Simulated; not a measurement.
## Single-point calculation of AgNH3Cl

System: AgNH3Cl (Ag(NH3)Cl).
Method: RKS PBE0-d3bjatm/def2-TZVP.

The geometry comes from this level: PBE-D4/def2-TZVP. Figures and captions count atoms from 1; the log counts them from 0 in places.

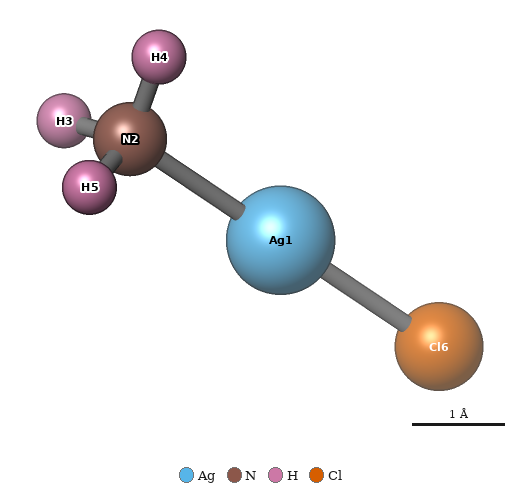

Fig. 1: The input geometry (ball-and-stick view, seen at a tilt; atoms are numbered from 1 in the order of the input). Sticks mark near contacts. Bond lengths as drawn: Ag–Cl 2.27 Å, Ag–N 2.16 Å and H–N 1.02 Å.

The input:
```yaml
crystal:
  periodic: [false, false, false]
  atoms:
    - {symbol: Ag, position_ang: [-0.003090, 0.001905, -1.244187]}
    - {symbol: N, position_ang: [0.002266, -0.001369, 0.911055]}
    - {symbol: H, position_ang: [-0.417257, 0.853418, 1.283601]}
    - {symbol: H, position_ang: [0.954166, -0.065476, 1.278784]}
    - {symbol: H, position_ang: [-0.527335, -0.793726, 1.281381]}
    - {symbol: Cl, position_ang: [-0.008751, 0.005247, -3.510643]}
basis:
  gaussian: {orbitals: def2-TZVP}
hamiltonian: {xc: {name: PBE0}, dispersion: d3bjatm}
scf: {omitted_lower_state_checks: [starts]}
output: {forces: true}
```

Hardware: 4 threads of Arm Neoverse V1, 23 GiB of memory available, shared host.

Launch command:
```bash
dft run in.yaml --threads 4 --pin off --events-out ev --progress --plain --max-ram 3916MiB
```

Output:
```
Functional definition: PBE0
  name "PBE0"
  cite "Adamo & Barone, J. Chem. Phys. 110, 6158 (1999) doi:10.1063/1.478522"
  cite "Perdew, Burke & Ernzerhof, Phys. Rev. Lett. 77, 3865 (1996) doi:10.1103/PhysRevLett.77.3865"
  parent pbe
  parameter a = 0.25
  parameter kappa = 0.804
  parameter beta = 0.06672455060314922
  exchange = (1 - a)*pbe_x(kappa = kappa, mu = beta*pi^2/3) + a*exact_x
  correlation = pbe_c(beta = beta)
these checks for a lower state are left out or cut short: starts
941 factors; their error is unknown
mean field evaluation 1: about -18053.0660 eV, gradient 5.5e1 eV
mean field evaluation 2: about -18048.2626 eV, gradient 7.6e1 eV
mean field evaluation 4: about -18058.4954 eV, gradient 3.4e0 eV
mean field evaluation 8: about -18058.5139 eV, gradient 4.1e-2 eV
mean field evaluation 16: about -18058.5737 eV, gradient 6.2e-5 eV
mean field -18058.57374017 eV, -663.6403444102 hartree, gradient 6.2e-5 eV, S^2 0.000000; 0 other end points of the search recorded, 0 dependent functions left out
the calculation of the forces begins
reference -18058.57377567 eV, -663.6403457149 hartree; 23, 23 occupied and 103, 103 virtual orbitals, 941 factors
Total energy: -18058.66906528 eV, -663.6438475434 hartree
Atom 0 at    -0.003090     0.001905    -1.244187 Å, force    -0.000033    -0.000079     0.000161 eV/Å
Atom 1 at     0.002266    -0.001369     0.911055 Å, force     0.000970    -0.000456     0.381445 eV/Å
Atom 2 at    -0.417257     0.853418     1.283601 Å, force     0.160734    -0.327478    -0.121041 eV/Å
Atom 3 at     0.954166    -0.065476     1.278784 Å, force    -0.364519     0.024499    -0.119154 eV/Å
Atom 4 at    -0.527335    -0.793726     1.281381 Å, force     0.202891     0.303447    -0.120182 eV/Å
Atom 5 at    -0.008751     0.005247    -3.510643 Å, force    -0.000044     0.000066    -0.021228 eV/Å
Dipole moment:     0.004956    -0.002969     1.987458 e Å
Checks for a lower state left out: starts
```

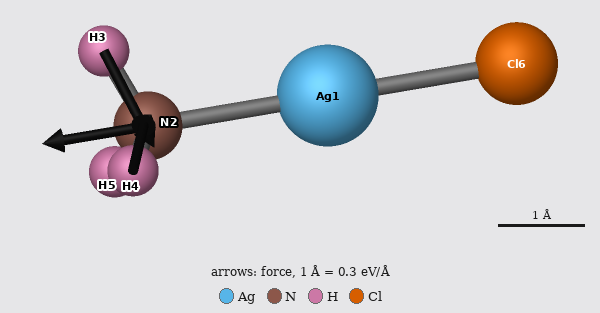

Fig. 2: Forces on the atoms as black arrows (ball-and-stick view, seen at a tilt; atoms are numbered from 1 in the order of the input); the smallest are left out. The largest act on all 3 H atoms (0.38 eV/Å); N2 (0.38 eV/Å). The geometry is not a stationary point of this energy.

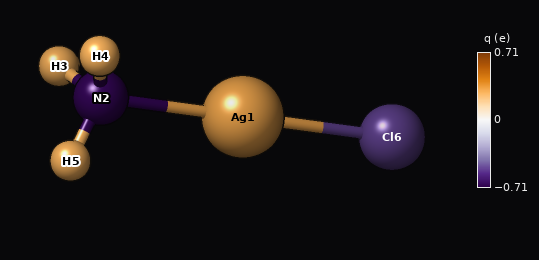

Fig. 3: Mulliken charges, as the colour of each atom (ball-and-stick view, seen at a tilt; atoms are numbered from 1 in the order of the input; Mulliken charges depend strongly on the basis). By element: Ag +0.32, N −0.68, H +0.29 and Cl −0.51 e.

Summary:

- outcome: converged
- total energy: −18058.6691 eV
- mean-field energy: −18058.5738 eV
- dispersion energy: −0.0953 eV
- SCF solution under orbital rotations: stable
- largest force (length of the vector): 0.384 eV/Å
- dipole moment: 9.55 D
- wall time: 1.3 s (CPU time 4.5 s)
- peak memory: 0.29 GiB
